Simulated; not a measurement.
**Run report: ZrGa3, single-point calculation**

- system: ZrGa3 (4 atoms in the cell)
- method: DFT PBE, scalar-relativistic, plane waves, PAW, no spin polarisation

The structure derives from an entry of the Crystallography Open Database. Figures and captions count atoms from 1; the log counts them from 0 in places.

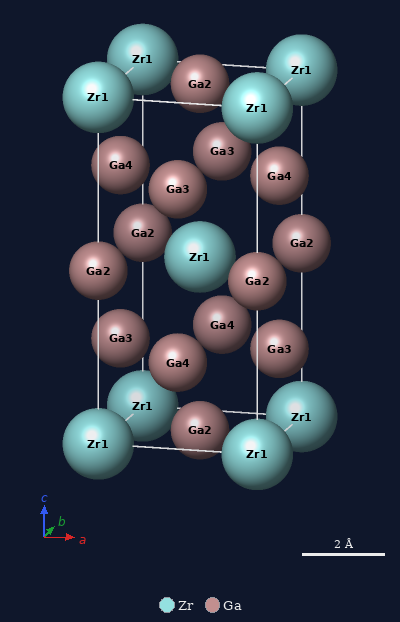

Fig. 1: The input geometry (spheres-only view of the cell 2 times as large as that of the calculation, set on its symmetry axes, seen slightly off an axis; atoms are numbered from 1 in the order of the input).

## Summary

```json
{"quantity": "outcome", "value": "converged"}
{"quantity": "space group (tolerance 0.01 Å)", "value": "I4/mmm (139)"}
{"quantity": "electrons treated", "value": "51"}
{"quantity": "free energy", "value": "−15534.6914 eV"}
{"quantity": "Fermi energy", "value": "12.424 eV"}
{"quantity": "gap on the k-point mesh", "value": "none (metallic)"}
{"quantity": "pressure", "value": "−0.72 GPa"}
{"quantity": "largest force (length of the vector)", "value": "under 0.001 eV/Å"}
{"quantity": "hardware", "value": "2 threads of Arm Neoverse N1, 98 GiB of memory available, shared host"}
{"quantity": "wall time", "value": "38 s (CPU time 76 s)"}
{"quantity": "peak memory", "value": "0.64 GiB"}
```

## Input file
```yaml
crystal:
  lattice:
    - [-2.01715, 2.01715, 4.36055]
    - [2.01715, -2.01715, 4.36055]
    - [2.01715, 2.01715, -4.36055]
  atoms:
    - { symbol: Zr, position: [0.0, 0.0, 0.0] }
    - { symbol: Ga, position: [0.5, 0.5, 0.0] }
    - { symbol: Ga, position: [0.75, 0.25, 0.5] }
    - { symbol: Ga, position: [0.25, 0.75, 0.5] }
basis:
  ecutwfc: 420
kpoints:
  mp_grid: { grid: [14, 14, 14] }
hamiltonian:
  xc: pbe
  pseudopotentials: { kind: paw }
scf:
  occupations: { method: gaussian, width: 0.15 }
output:
  forces: true
  stress: true
  eigenvalues: true
  write_density: true
  write_potential: true
  elf: true
  volumetric_format: npy
```

Run as:
```bash
dft run input.yaml --threads 2 --pin off --max-ram 4096MiB --backend cpu --events-out ev --progress --plain --runs-dir out
```

## Output
```
Engine: dft, aarch64-unknown-linux-gnu
Pseudopotentials: kind: paw
Pseudopotential: Zr, paw, valence charge 12, recommended cutoff 420 eV (normal), Zr.paw
Pseudopotential: Ga, paw, valence charge 13, recommended cutoff 420 eV (normal), Ga.paw
Functional definition: PBE
  parameter kappa = 0.804
  parameter beta = 0.06672455060314922
  exchange = pbe_x(kappa = kappa, mu = beta*pi^2/3)
  correlation = pbe_c(beta = beta)
Crystal: 4 atoms, lattice volume = 70.970 Å³
Basis set: ecut = 420 eV, 1379 PW (Γ), exchange–correlation on 72×72×72 points (8 copies of the dense FFT grid, shifted against one another)
Bands: 31, of which v1, the nominal top of the filled ones, is band 26 counted from 1 (25 counted from 0)
Symmetry: 16 space group operations
Space group: I4/mmm (ITA 139), of the structure as read, at distance tolerance 4.1e-5 Å
k-points: 244 of 2744
Non-local potential: Zr, projectors of the file, l = 0: 3, l = 1: 2, l = 2: 2, l = 3: 2
Non-local potential: Ga, projectors of the file, l = 0: 2, l = 1: 2, l = 2: 3, l = 3: 1
PAW form: soft (Blöchl's): semilocal exchange-correlation on the pseudo side does not see the compensation charge
PAW one-centre angular grid: Zr, 590 points (default); XC on 64 Gauss nodes
PAW one-centre angular grid: Ga, 590 points (default); XC on 64 Gauss nodes
Initial density: superposition of atomic densities (neutral atoms: chi_scale 0, normalization atom), corrected by the library's trained network
Initial wavefunctions: pseudopotential atomic-orbital guess
Functional: x = pbe(κ = 0.804, μ = 0.2195149727645171), c = pbe(β = 0.06672455060314922)
SCF iter   1: F=—  HF=-15534.691402 eV  |F-HF|=—  |Δ(HF+E_count)|=         —  Δρ=2.12e-3  dr2=3.07e-3  ethr=1.77e-3  ⟨swp⟩=5.3  Hψ=30245  notcnv=0
preconditioner: auto → Kerker (q_TF=auto, 2.582 Å⁻¹)  [metal: Δε(μ)=0.008 eV  Ē_g=15.870 eV  σ=0.150 eV  W_gap=0.03  n_scr=14 (ndim 8)  ℏωp=30.9 eV  f_vac=0.000  D(μ)=1.61/eV (n_scr^D=10)]
SCF iter   2: F=—  HF=-15534.691513 eV  |F-HF|=—  |Δ(HF+E_count)|=   1.10e-4  Δρ=1.33e-3  dr2=1.35e-3  ethr=6.03e-6  ⟨swp⟩=1.8  Hψ=11436  notcnv=0
SCF iter   3: F=—  HF=-15534.691415 eV  |F-HF|=—  |Δ(HF+E_count)|=   9.74e-5  Δρ=2.91e-4  dr2=8.21e-5  ethr=2.64e-6  ⟨swp⟩=2.0  Hψ=8882  notcnv=0
SCF iter   4: F=—  HF=-15534.691390 eV  |F-HF|=—  |Δ(HF+E_count)|=   2.48e-5  Δρ=1.67e-4  dr2=1.66e-5  ethr=1.61e-7  ⟨swp⟩=2.0  Hψ=12650  notcnv=0
SCF iter   5: F=—  HF=-15534.691379 eV  |F-HF|=—  |Δ(HF+E_count)|=   1.11e-5  Δρ=5.48e-5  dr2=1.43e-6  ethr=3.26e-8  ⟨swp⟩=2.0  Hψ=12519  notcnv=0
SCF iter   6: F=-15534.691380 eV  HF=-15534.691380 eV  |F-HF|=6.15e-9  |Δ(HF+E_count)|=   3.15e-7  Δρ=1.24e-5  dr2=8.75e-8  ethr=1.96e-10  ⟨swp⟩=9.0  Hψ=56350  notcnv=0
SCF 1 converged in 6 iterations: F = -15534.691380 eV  dr2 = 8.75e-8
  greatest PAW one-centre occupation: 0.996 electrons in one spin orbital (limit 2), on the Zr atom at site 0 (counted from 0), in its partial waves of l = 0
```

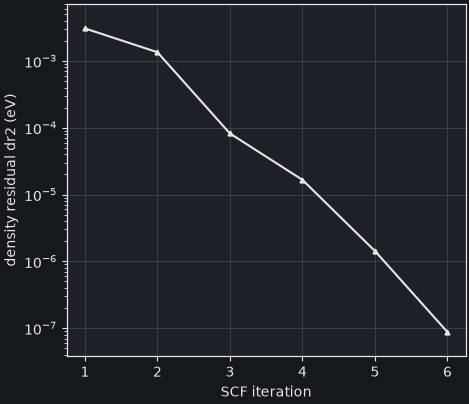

Fig. 2: Convergence of the self-consistent field: density residual dr2 against the SCF iteration. The residual falls at every step.

```
SCF converged after 6 iterations
Free energy (F): -15534.691380 eV
Harris-Foulkes:  -15534.691380 eV  (|F-HF|=6.15e-9)
Internal energy: -15534.673177 eV  (E = F + TS)
E sigma→0 (E₀):  -15534.682278 eV
Entropy (-TS):   -0.018202 eV (-4.551 meV/atom)
Fermi energy:    12.423758 eV
--- Per-component energies (eV) ---
  E_band       = -108.639497
  E_kinetic    = 680.947674
  E_local      = -5717.600409  (includes V_loc(G=0)·N_el)
  E_nonlocal   = 1349.273228
  E_hartree    = 2625.727299
  E_xc         = -371.081507
  E_vxc        = -367.653167  (∫ρ·V_xc dr)
  E_paw        = -8915.261034  (= ΣΔE_a)
  E_vpaw       = -1305.052965  (= ΣTr[D̂ρ^β])
  E_aug_tail   = -0.000339  (compensation charges beyond the density's cutoff)
  E_ewald      = -5186.678091
  E_smearing   = -0.018202  (= −TS)
  E_closure    = -0.000000  (closes the sum)
  Σ components = -15534.691380   (vs F -15534.691380, Δ=0.00e0)
--- Forces (eV/Å), atoms counted from 1 ---
  atom   1  Zr     0.00000000    -0.00000000     0.00000000
  atom   2  Ga    -0.00000000     0.00000000     0.00000000
  atom   3  Ga    -0.00000000     0.00000000     0.00000000
  atom   4  Ga     0.00000000    -0.00000000     0.00000000
  max |Σ_I F_I| component: 6.94e-18 eV/Å
--- Stress (GPa, compression-positive) ---
       -4.248177      -0.000000       0.000000
       -0.000000      -4.248177       0.000000
        0.000000       0.000000       6.338521
  P = ⅓ Tr σ = -0.7193 GPa (-7.193 kbar)
--- Band table (eV; the first three rows and the last of 244) ---
  k-point 0: bands = ["-36.2783", "-14.3728", "-14.3728", "-14.3026", "-2.3160", "-2.2596", "-2.2021", "-2.1974", "-2.1974", "-2.1503", "-2.1450", "-2.1030", "-2.1030", "-2.0798", "-1.9482", "-1.9482", "-1.9453", "-1.9283", "-1.8188", "1.9267", "8.6582", "10.2192", "10.8047", "10.8411", "10.8411", "11.6456", "13.9626", "14.2786", "14.2786", "16.3297", "16.6755"]
  k-point 1: bands = ["-36.2780", "-14.3768", "-14.3756", "-14.3022", "-2.3062", "-2.2542", "-2.2085", "-2.1982", "-2.1829", "-2.1518", "-2.1434", "-2.1058", "-2.0919", "-2.0749", "-1.9551", "-1.9551", "-1.9428", "-1.9333", "-1.8309", "2.0309", "8.7281", "9.9353", "10.0172", "10.7138", "11.1631", "12.6191", "12.8958", "14.4608", "14.8791", "15.8715", "16.8854"]
  k-point 2: bands = ["-36.2772", "-14.3877", "-14.3834", "-14.3011", "-2.2844", "-2.2368", "-2.2114", "-2.2005", "-2.1573", "-2.1519", "-2.1445", "-2.1043", "-2.0653", "-2.0650", "-1.9744", "-1.9668", "-1.9495", "-1.9475", "-1.8585", "2.3399", "8.8892", "9.0623", "9.5551", "10.5098", "11.6019", "11.6901", "13.9778", "14.8831", "15.2252", "15.3421", "16.6151"]
  k-point 243: bands = ["-36.2780", "-14.3732", "-14.3732", "-14.3158", "-2.3045", "-2.3004", "-2.3004", "-2.2864", "-2.2135", "-2.1735", "-2.1302", "-2.1042", "-1.9807", "-1.9807", "-1.9690", "-1.9690", "-1.9310", "-1.8977", "-1.8189", "3.6902", "4.4264", "9.4570", "11.2615", "11.2615", "12.5119", "13.6290", "13.6290", "14.0357", "15.8491", "16.8587", "17.1080"]
```

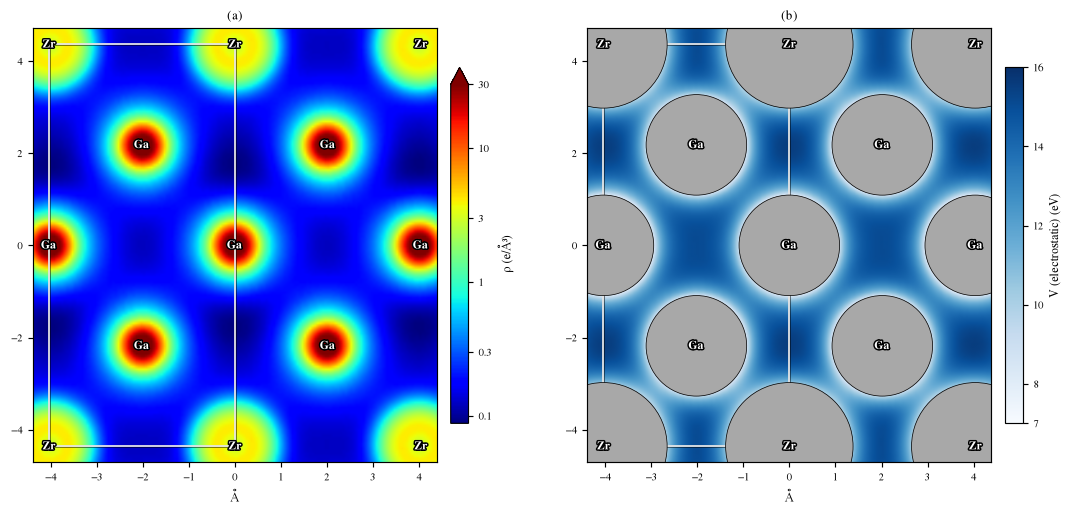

Fig. 3: (a) valence pseudo-density; (b) electrostatic potential (local pseudopotential plus Hartree) felt by an electron on the (100) plane of the conventional cell. Grey discs, where drawn, cover atomic cores. The plane passes through Zr and Ga nuclei. Zr–Ga (2.97 Å): ρ is about 0.2 e/Å³ halfway. Ga–Ga (2.97 Å): the density is about 0.19 e/Å³ at the midpoint. Away from the nuclei the density in this plane falls to 0.09 e/Å³ at its lowest. Outside the cores the potential energy rises away from the atoms and is highest about 2.0 Å from the nearest atoms; outside the discs it spans about 8 eV, and its zero is arbitrary. In a PAW calculation such maps are meaningful between the atoms, not at the nuclei.

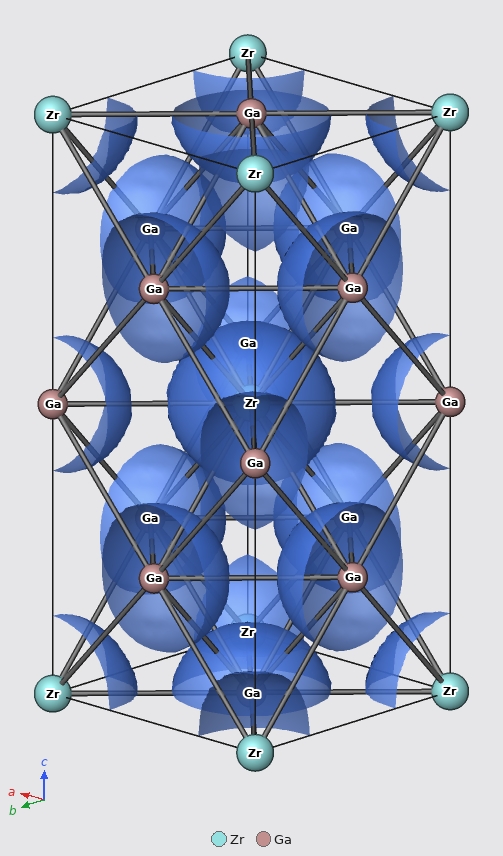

Fig. 4: Isosurface of the valence charge density (pseudo) at 0.3 e/Å³ (blue), seen at an oblique angle. Sticks mark near contacts. The outline is the cell set on symmetry axes. At this value the density breaks into separate islands; it holds about 80 % of the electrons treated as valence (semicore included). It is pinched off along the Zr–Ga (2.85 Å), Ga–Ga (2.85 Å), Zr–Ga (2.97 Å) and Ga–Ga (2.97 Å) contacts. On the grid the lowest density along these lines, outside the cores, is 0.2 e/Å³ (Zr–Ga, 2.85 Å), 0.2 e/Å³ (Ga–Ga, 2.85 Å), 0.2 e/Å³ (Zr–Ga, 2.97 Å) and 0.19 e/Å³ (Ga–Ga, 2.97 Å).
